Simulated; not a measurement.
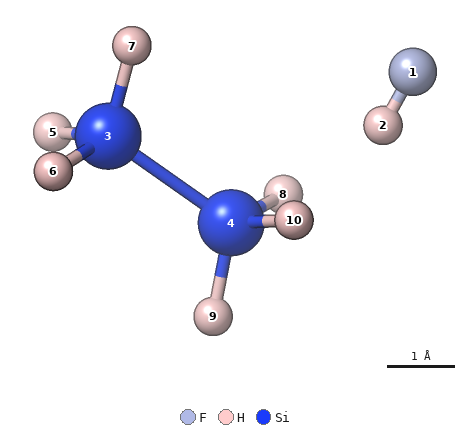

Figure 1. The input geometry (ball-and-stick view, seen at a tilt; atoms are numbered from 1 in the order of the input).

# Si2H7F: geometry relaxation (part 1 of 2)

Si2H7F, SMILES F.[SiH3][SiH3], computed with RKS PBE-D4/def2-SVP.

Figures and captions count atoms from 1; the log counts them from 0 in places.

**Input**
```yaml
crystal:
  periodic: [false, false, false]
  atoms:
    - {symbol: F, position_ang: [0.438600, 0.453600, -3.223400]}
    - {symbol: H, position_ang: [0.246600, -0.190500, -2.572900]}
    - {symbol: Si, position_ang: [-0.007100, 0.880800, 1.455400]}
    - {symbol: Si, position_ang: [-0.164000, -0.923900, 0.028100]}
    - {symbol: H, position_ang: [-1.298000, 1.178000, 2.080700]}
    - {symbol: H, position_ang: [0.950600, 0.625000, 2.535000]}
    - {symbol: H, position_ang: [0.432600, 2.089700, 0.757800]}
    - {symbol: H, position_ang: [-1.212700, -0.757300, -0.994600]}
    - {symbol: H, position_ang: [-0.458200, -2.201000, 0.676100]}
    - {symbol: H, position_ang: [1.071600, -1.154300, -0.742300]}
basis:
  gaussian: {orbitals: def2-SVP}
hamiltonian: {xc: pbe, dispersion: d4}
relax: {f_tol: 0.03, max_steps: 250}
```

Hardware: 4 threads of Arm Neoverse V2, 23 GiB of memory available, shared host.

Command:
```bash
dft run in.yaml --threads 4 --pin off --events-out ev --progress --plain --max-ram 9574MiB
```

**Output**
```
Functional definition: PBE
  name "PBE"
  cite "Perdew, Burke & Ernzerhof, Phys. Rev. Lett. 77, 3865 (1996) doi:10.1103/PhysRevLett.77.3865"
  parent pbe
  parameter kappa = 0.804
  parameter beta = 0.06672455060314922
  exchange = pbe_x(kappa = kappa, mu = beta*pi^2/3)
  correlation = pbe_c(beta = beta)
946 factors; their error is unknown
mean field evaluation 1: about -18564.6163 eV, gradient 3.4e1 eV
mean field evaluation 2: about -18563.0512 eV, gradient 5.1e1 eV
mean field evaluation 4: about -18566.9558 eV, gradient 5.8e-1 eV
mean field evaluation 8: about -18566.8817 eV, gradient 1.1e-1 eV
mean field -18566.88173552 eV, -682.3203186960 hartree, gradient 2.9e-5 eV, S^2 0.000000; 0 other end points of the search recorded, 0 dependent functions left out
the calculation of the forces begins
reference -18566.88176890 eV, -682.3203199225 hartree; 22, 22 occupied and 63, 63 virtual orbitals, 946 factors
relax step   1: F+E_penalty+E_count = -18567.03171632 eV  Δ(F+E_penalty+E_count) = +0.000e0 eV  max|allowed force component| = 7.200e-1 eV/Å  Δτ_max = 0.0000 Å  (23 SCF iters, accepted)
these checks for a lower state are left out or cut short: starts, cluster_reference, orbital_swaps, neighbouring_geometries, increment
946 factors; their error is unknown
mean field evaluation 16: about -18566.5247 eV, gradient 1.3e1 eV
mean field -18566.96312204 eV, -682.3233095952 hartree, gradient 7.4e-6 eV, S^2 0.000000; 0 other end points of the search recorded, 0 dependent functions left out
[... from here on the field's lines of each further geometry are left out, up to the last ...]
relax step   2: F+E_penalty+E_count = -18567.11557307 eV  Δ(F+E_penalty+E_count) = -8.386e-2 eV  max|allowed force component| = 2.090e0 eV/Å  Δτ_max = 0.1951 Å  (31 SCF iters, accepted)
relax step   3: F+E_penalty+E_count = -18567.17253270 eV  Δ(F+E_penalty+E_count) = -5.696e-2 eV  max|allowed force component| = 1.641e0 eV/Å  Δτ_max = 0.1944 Å  (30 SCF iters, accepted)
relax step   4: F+E_penalty+E_count = -18567.21722272 eV  Δ(F+E_penalty+E_count) = -4.469e-2 eV  max|allowed force component| = 8.319e-2 eV/Å  Δτ_max = 0.2000 Å  (24 SCF iters, accepted)
relax step   5: F+E_penalty+E_count = -18567.21555621 eV  Δ(F+E_penalty+E_count) = +1.667e-3 eV  max|allowed force component| = 3.107e-1 eV/Å  Δτ_max = 0.1811 Å  (26 SCF iters, rejected (line search))
relax step   6: F+E_penalty+E_count = -18567.22650355 eV  Δ(F+E_penalty+E_count) = -9.281e-3 eV  max|allowed force component| = 4.037e-1 eV/Å  Δτ_max = 0.0883 Å  (24 SCF iters, accepted)
relax step   7: F+E_penalty+E_count = -18567.23443608 eV  Δ(F+E_penalty+E_count) = -7.933e-3 eV  max|allowed force component| = 2.806e-1 eV/Å  Δτ_max = 0.0980 Å  (25 SCF iters, accepted)
relax step   8: F+E_penalty+E_count = -18567.24468812 eV  Δ(F+E_penalty+E_count) = -1.025e-2 eV  max|allowed force component| = 2.184e-1 eV/Å  Δτ_max = 0.1485 Å  (25 SCF iters, accepted)
relax step   9: F+E_penalty+E_count = -18567.24834006 eV  Δ(F+E_penalty+E_count) = -3.652e-3 eV  max|allowed force component| = 4.858e-1 eV/Å  Δτ_max = 0.1924 Å  (25 SCF iters, accepted)
relax step  10: F+E_penalty+E_count = -18567.24851287 eV  Δ(F+E_penalty+E_count) = -1.728e-4 eV  max|allowed force component| = 5.975e-1 eV/Å  Δτ_max = 0.1138 Å  (24 SCF iters, accepted)
relax step  11: F+E_penalty+E_count = -18567.25007401 eV  Δ(F+E_penalty+E_count) = -1.561e-3 eV  max|allowed force component| = 5.298e-1 eV/Å  Δτ_max = 0.0147 Å  (27 SCF iters, accepted)
relax step  12: F+E_penalty+E_count = -18567.24391031 eV  Δ(F+E_penalty+E_count) = +6.164e-3 eV  max|allowed force component| = 2.751e-1 eV/Å  Δτ_max = 0.1600 Å  (25 SCF iters, rejected (line search))
relax step  13: F+E_penalty+E_count = -18567.25541455 eV  Δ(F+E_penalty+E_count) = -5.341e-3 eV  max|allowed force component| = 1.609e-1 eV/Å  Δτ_max = 0.0776 Å  (25 SCF iters, accepted)
relax step  14: F+E_penalty+E_count = -18567.25854014 eV  Δ(F+E_penalty+E_count) = -3.126e-3 eV  max|allowed force component| = 5.703e-2 eV/Å  Δτ_max = 0.0792 Å  (25 SCF iters, accepted)
relax step  15: F+E_penalty+E_count = -18567.26179623 eV  Δ(F+E_penalty+E_count) = -3.256e-3 eV  max|allowed force component| = 4.235e-1 eV/Å  Δτ_max = 0.1485 Å  (24 SCF iters, accepted)
relax step  16: F+E_penalty+E_count = -18567.24366460 eV  Δ(F+E_penalty+E_count) = +1.813e-2 eV  max|allowed force component| = 1.270e0 eV/Å  Δτ_max = 0.1986 Å  (30 SCF iters, rejected (line search))
relax step  17: F+E_penalty+E_count = -18567.26322268 eV  Δ(F+E_penalty+E_count) = -1.426e-3 eV  max|allowed force component| = 1.506e-1 eV/Å  Δτ_max = 0.0894 Å  (26 SCF iters, accepted)
relax step  18: F+E_penalty+E_count = -18567.26710776 eV  Δ(F+E_penalty+E_count) = -3.885e-3 eV  max|allowed force component| = 4.768e-1 eV/Å  Δτ_max = 0.0979 Å  (25 SCF iters, accepted)
relax step  19: F+E_penalty+E_count = -18567.26995333 eV  Δ(F+E_penalty+E_count) = -2.846e-3 eV  max|allowed force component| = 7.841e-2 eV/Å  Δτ_max = 0.1223 Å  (25 SCF iters, accepted)
relax step  20: F+E_penalty+E_count = -18567.27017390 eV  Δ(F+E_penalty+E_count) = -2.206e-4 eV  max|allowed force component| = 7.656e-2 eV/Å  Δτ_max = 0.0030 Å  (21 SCF iters, accepted)
relax step  21: F+E_penalty+E_count = -18567.24973779 eV  Δ(F+E_penalty+E_count) = +2.044e-2 eV  max|allowed force component| = 1.375e0 eV/Å  Δτ_max = 0.1925 Å  (30 SCF iters, rejected (line search))
relax step  22: F+E_penalty+E_count = -18567.27363654 eV  Δ(F+E_penalty+E_count) = -3.463e-3 eV  max|allowed force component| = 8.710e-2 eV/Å  Δτ_max = 0.0808 Å  (25 SCF iters, accepted)
relax step  23: F+E_penalty+E_count = -18567.27690433 eV  Δ(F+E_penalty+E_count) = -3.268e-3 eV  max|allowed force component| = 3.307e-1 eV/Å  Δτ_max = 0.0988 Å  (25 SCF iters, accepted)
relax step  24: F+E_penalty+E_count = -18567.28073790 eV  Δ(F+E_penalty+E_count) = -3.834e-3 eV  max|allowed force component| = 2.330e-1 eV/Å  Δτ_max = 0.0724 Å  (25 SCF iters, accepted)
relax step  25: F+E_penalty+E_count = -18567.28328797 eV  Δ(F+E_penalty+E_count) = -2.550e-3 eV  max|allowed force component| = 3.787e-1 eV/Å  Δτ_max = 0.1951 Å  (26 SCF iters, accepted)
relax step  26: F+E_penalty+E_count = -18567.28606193 eV  Δ(F+E_penalty+E_count) = -2.774e-3 eV  max|allowed force component| = 7.445e-1 eV/Å  Δτ_max = 0.0919 Å  (26 SCF iters, accepted)
relax step  27: F+E_penalty+E_count = -18567.31462809 eV  Δ(F+E_penalty+E_count) = -2.857e-2 eV  max|allowed force component| = 1.001e-1 eV/Å  Δτ_max = 0.2000 Å  (25 SCF iters, accepted)
relax step  28: F+E_penalty+E_count = -18567.32053986 eV  Δ(F+E_penalty+E_count) = -5.912e-3 eV  max|allowed force component| = 4.269e-2 eV/Å  Δτ_max = 0.0980 Å  (25 SCF iters, accepted)
relax step  29: F+E_penalty+E_count = -18567.32270968 eV  Δ(F+E_penalty+E_count) = -2.170e-3 eV  max|allowed force component| = 1.367e-1 eV/Å  Δτ_max = 0.1748 Å  (25 SCF iters, accepted)
relax step  30: F+E_penalty+E_count = -18567.32453827 eV  Δ(F+E_penalty+E_count) = -1.829e-3 eV  max|allowed force component| = 1.578e-1 eV/Å  Δτ_max = 0.0512 Å  (26 SCF iters, accepted)
the calculation of the forces begins
reference -18567.15727505 eV, -682.3304445867 hartree; 22, 22 occupied and 63, 63 virtual orbitals, 946 factors
relax step  31: F+E_penalty+E_count = -18567.32689817 eV  Δ(F+E_penalty+E_count) = -2.360e-3 eV  max|allowed force component| = 9.400e-3 eV/Å  Δτ_max = 0.0200 Å  (27 SCF iters, accepted)
```

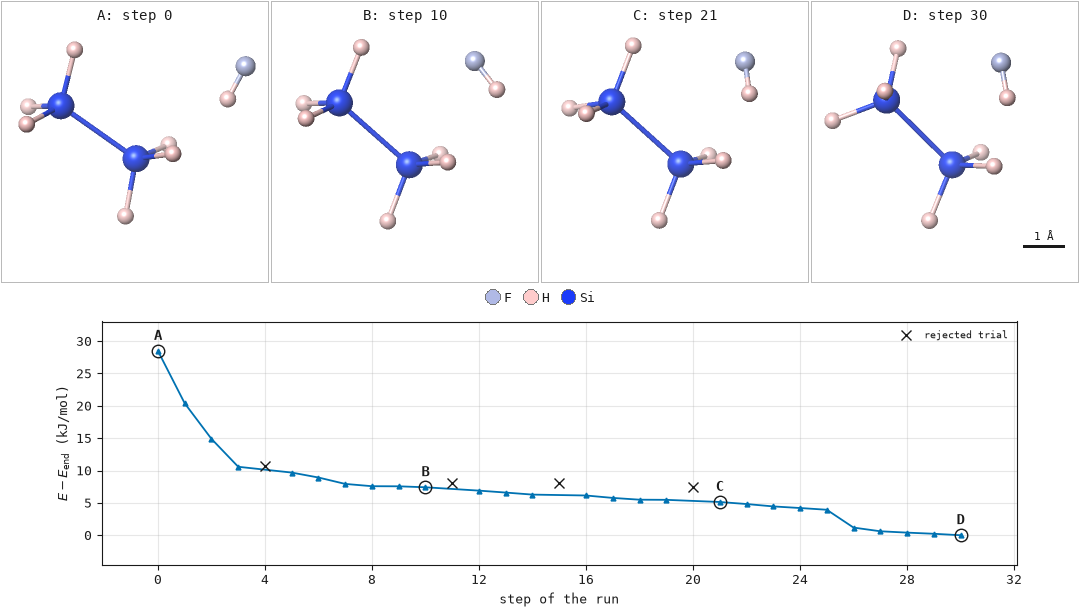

Figure 2. Frames of the relaxation (ball-and-stick view, seen on its broad side) above the curves, on which the letters mark them (the first geometry is step 0 here and step 1 in the log).

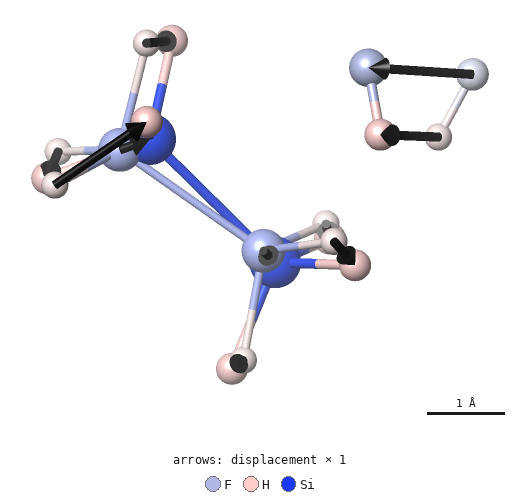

Figure 3. Start (faint) and end (solid) with the displacements as black arrows, at true length (ball-and-stick view, seen on its broad side). The two geometries are laid on each other by the best rigid fit. Over 30 geometry steps the energy falls by 28.5 kJ/mol. Largest force component: 0.72 eV/Å at the start, 0.0094 eV/Å at the end. The line search rejected the trial steps at points 4, 11, 15, 20 (counted from 0) and went back. The atom that moves furthest after the best rigid fit is H6 (1.50 Å). By element the largest moves are H 1.50 Å, F 1.49 Å, Si 0.42 Å. Among the contacts that change: Si3–Si4 2.306 → 2.356 Å, Si4–H10 1.474 → 1.520 Å, Si3–H5 1.465 → 1.507 Å, Si3–H6 1.466 → 1.504 Å. Among the angles that change: H8–Si4–H9 105.3° → 109.2°, Si3–Si4–H10 112.9° → 109.7°, H6–Si3–H7 107.4° → 110.3°. (Atoms are counted from 1 in the order of the input.)

```
946 factors; their error is unknown
mean field -18567.15724056 eV, -682.3304433193 hartree, gradient 8.9e-6 eV, S^2 0.000000; 1 other end points of the search recorded, 0 dependent functions left out
the calculation of the forces begins
reference -18567.15727505 eV, -682.3304445867 hartree; 22, 22 occupied and 63, 63 virtual orbitals, 946 factors
Total energy: -18567.32693266 eV, -682.3366793889 hartree
Atom 0 at     0.961540     0.891857    -1.860550 Å, force    -0.002363    -0.000764    -0.005077 eV/Å
Atom 1 at     1.200192    -0.004676    -1.698604 Å, force     0.004250     0.000469    -0.000450 eV/Å
Atom 2 at    -0.061512     0.914579     1.018890 Å, force     0.001522     0.000524     0.008859 eV/Å
Atom 3 at    -0.499360    -1.100402    -0.120187 Å, force     0.003372     0.000623    -0.009400 eV/Å
Atom 4 at    -0.721598     0.866366     2.372760 Å, force    -0.000083     0.003453    -0.000923 eV/Å
Atom 5 at     1.419541     1.070987     1.226813 Å, force    -0.003788    -0.000098    -0.001725 eV/Å
Atom 6 at    -0.606195     2.083292     0.253356 Å, force     0.002251     0.001290     0.002957 eV/Å
Atom 7 at    -1.638338    -0.965667    -1.090316 Å, force    -0.003847    -0.004486     0.004441 eV/Å
Atom 8 at    -0.780124    -2.243950     0.817179 Å, force    -0.001769    -0.000281    -0.005011 eV/Å
Atom 9 at     0.725853    -1.512287    -0.919442 Å, force     0.000455    -0.000729     0.006328 eV/Å
Dipole moment:     0.048880    -0.252330     0.047764 e Å
```

**Trajectory as extended XYZ (Å, eV, eV/Å), 31 frames, from step=1 to step=31**
```
10
Properties=species:S:1:pos:R:3:forces:R:3 step=1 energy=-18567.03172
F     0.4386    0.4536   -3.2234   -0.0187  -0.0138   0.1481
H     0.2466   -0.1905   -2.5729   -0.0025  -0.0544  -0.0687
Si   -0.0071    0.8808    1.4554   -0.0006  -0.0566   0.0021
Si   -0.1640   -0.9239    0.0281    0.0316   0.0472  -0.1644
H    -1.2980    1.1780    2.0807   -0.7200   0.0587   0.2654
H     0.9506    0.6250    2.5350    0.5122  -0.2437   0.4988
H     0.4326    2.0897    0.7578    0.2313   0.5674  -0.4933
H    -1.2127   -0.7573   -0.9946   -0.4926   0.2590  -0.4251
H    -0.4582   -2.2010    0.6761   -0.1711  -0.6191   0.5308
H     1.0716   -1.1543   -0.7423    0.6303   0.0554  -0.2938
10
Properties=species:S:1:pos:R:3:forces:R:3 step=2 energy=-18567.11557
F     0.4301    0.5156   -3.0386   -0.5136  -2.0900   1.1198
H     0.2211   -0.3538   -2.6175    0.4974   2.0583  -1.0350
Si   -0.0055    0.8929    1.4568    0.0074  -0.0892  -0.1260
Si   -0.1578   -0.9217   -0.0166    0.0245   0.1333  -0.0099
H    -1.3416    1.1539    2.0716   -0.1648   0.0362   0.0853
H     0.9809    0.5835    2.5357    0.1215  -0.0310   0.1305
H     0.4420    2.0974    0.6977    0.0512   0.1746  -0.0755
H    -1.2357   -0.6813   -1.0338   -0.0880   0.0062  -0.0908
H    -0.4629   -2.1890    0.7135   -0.0417  -0.1659   0.0617
H     1.1293   -1.0973   -0.7690    0.1061  -0.0325  -0.0601
10
Properties=species:S:1:pos:R:3:forces:R:3 step=3 energy=-18567.17253
F     0.4111    0.5210   -2.8452   -0.3390  -1.5963   0.3196
H     0.2137   -0.4131   -2.6693    0.3446   1.6410  -0.3072
Si   -0.0018    0.9016    1.4402    0.0039  -0.0293  -0.0582
Si   -0.1539   -0.9147   -0.0395    0.0160   0.0260  -0.0821
H    -1.3439    1.1612    2.0641   -0.0332   0.0096   0.0201
H     0.9885    0.5894    2.5266    0.0289  -0.0021   0.0238
H     0.4459    2.1208    0.6883    0.0071   0.0461  -0.0098
H    -1.2359   -0.6771   -1.0615   -0.0277  -0.0263   0.0229
H    -0.4627   -2.1924    0.6883   -0.0150  -0.0305   0.0350
H     1.1389   -1.0967   -0.7921    0.0143  -0.0381   0.0359
10
Properties=species:S:1:pos:R:3:forces:R:3 step=4 energy=-18567.21722
F     0.3998    0.6576   -2.6996   -0.0069  -0.0060   0.0629
H     0.3300   -0.2697   -2.5978    0.0172   0.0148  -0.0370
Si    0.0098    0.9017    1.3566   -0.0081  -0.0196   0.0594
Si   -0.1845   -0.9807   -0.0385   -0.0832   0.0529   0.0203
H    -1.3232    1.1705    2.0012   -0.0080   0.0068   0.0141
H     1.0159    0.6143    2.4387    0.0081   0.0050   0.0070
H     0.4432    2.1265    0.5993   -0.0098  -0.0569  -0.0564
H    -1.3151   -0.7864   -1.0175    0.0704  -0.0217  -0.0287
H    -0.4775   -2.2326    0.7472    0.0224   0.0521   0.0342
H     1.1016   -1.2010   -0.7897   -0.0021  -0.0274  -0.0760
10
Properties=species:S:1:pos:R:3:forces:R:3 step=5 energy=-18567.21556 accepted=F
F     0.3767    0.7674   -2.5729    0.0011  -0.0654   0.0545
H     0.3592   -0.1674   -2.6234    0.0115   0.0740  -0.0274
Si    0.0019    0.8714    1.3577    0.0965   0.1863  -0.3107
Si   -0.1852   -1.0012   -0.0481   -0.1164  -0.1652   0.2782
H    -1.3149    1.1991    2.0079   -0.0089  -0.0375  -0.0159
H     1.0364    0.6583    2.4306   -0.0054  -0.0398  -0.0310
H     0.4231    2.0100    0.4623   -0.0194   0.0397   0.1454
H    -1.2942   -0.8480   -1.0559    0.0282   0.0259   0.0172
H    -0.5021   -2.1927    0.8205    0.0013  -0.0625  -0.1005
H     1.0992   -1.2968   -0.7788    0.0116   0.0444  -0.0098
10
Properties=species:S:1:pos:R:3:forces:R:3 step=6 energy=-18567.22650
F     0.3764    0.6900   -2.6208   -0.0010  -0.3707   0.0176
H     0.3621   -0.2521   -2.6457    0.0156   0.4037   0.0032
Si    0.0075    0.8956    1.3580    0.0132   0.0122  -0.0464
Si   -0.1883   -0.9839   -0.0379   -0.0684  -0.0141   0.0093
H    -1.3202    1.1801    2.0067   -0.0059   0.0001   0.0089
H     1.0237    0.6268    2.4352    0.0062  -0.0013   0.0020
H     0.4367    2.0942    0.5580   -0.0075  -0.0110  -0.0044
H    -1.3057   -0.8040   -1.0323    0.0215  -0.0115   0.0124
H    -0.4846   -2.2190    0.7713    0.0082   0.0078   0.0152
H     1.0925   -1.2277   -0.7927    0.0183  -0.0151  -0.0180
10
Properties=species:S:1:pos:R:3:forces:R:3 step=7 energy=-18567.23444
F     0.3803    0.7332   -2.5329    0.0092  -0.2421  -0.0253
H     0.3937   -0.1959   -2.6761    0.0026   0.2806   0.0481
Si    0.0090    0.8934    1.3353    0.0106   0.0096  -0.0596
Si   -0.1993   -1.0053   -0.0335   -0.0444  -0.0239   0.0174
H    -1.3125    1.1865    1.9926   -0.0102   0.0033   0.0103
H     1.0331    0.6409    2.4090    0.0088  -0.0033   0.0012
H     0.4307    2.0813    0.5157   -0.0072  -0.0104  -0.0001
H    -1.3228   -0.8430   -1.0228    0.0119  -0.0098   0.0113
H    -0.4897   -2.2252    0.8018    0.0034   0.0113   0.0086
H     1.0776   -1.2659   -0.7892    0.0153  -0.0153  -0.0118
10
Properties=species:S:1:pos:R:3:forces:R:3 step=8 energy=-18567.24469
F     0.3924    0.8155   -2.4100    0.0044  -0.1954  -0.0218
H     0.4193   -0.1050   -2.5937    0.0073   0.2184   0.0370
Si    0.0127    0.8878    1.2823    0.0099   0.0399   0.0004
Si   -0.2142   -1.0451   -0.0300   -0.0354  -0.0244   0.0007
H    -1.2999    1.1993    1.9522    0.0055  -0.0026   0.0003
H     1.0501    0.6629    2.3515   -0.0050  -0.0027  -0.0128
H     0.4243    2.0554    0.4293   -0.0095  -0.0249  -0.0014
H    -1.3416   -0.8998   -1.0180    0.0067  -0.0133   0.0119
H    -0.4984   -2.2491    0.8308    0.0039   0.0208  -0.0026
H     1.0553   -1.3217   -0.7945    0.0122  -0.0157  -0.0117
10
Properties=species:S:1:pos:R:3:forces:R:3 step=9 energy=-18567.24834
F     0.3816    0.9119   -2.2438    0.0608  -0.4852  -0.1658
H     0.5038    0.0172   -2.5221   -0.0469   0.4858   0.1451
Si    0.0159    0.8818    1.2223    0.0202   0.0597   0.0070
Si   -0.2377   -1.0911   -0.0251   -0.0477  -0.0291  -0.0117
H    -1.2826    1.2169    1.9121    0.0294  -0.0087  -0.0128
H     1.0758    0.6892    2.2787   -0.0271   0.0023  -0.0319
H     0.4115    2.0157    0.3162   -0.0185  -0.0370   0.0536
H    -1.3768   -0.9765   -1.0048    0.0102  -0.0059   0.0291
H    -0.5091   -2.2713    0.8733    0.0115   0.0231  -0.0169
H     1.0177   -1.3938   -0.8067    0.0081  -0.0050   0.0044
```

Timing: the run behind this (10 atoms in its input) took 17 s (wall time) on 4 threads of Arm Neoverse V2. The machine was shared with other jobs. The program was a development build.
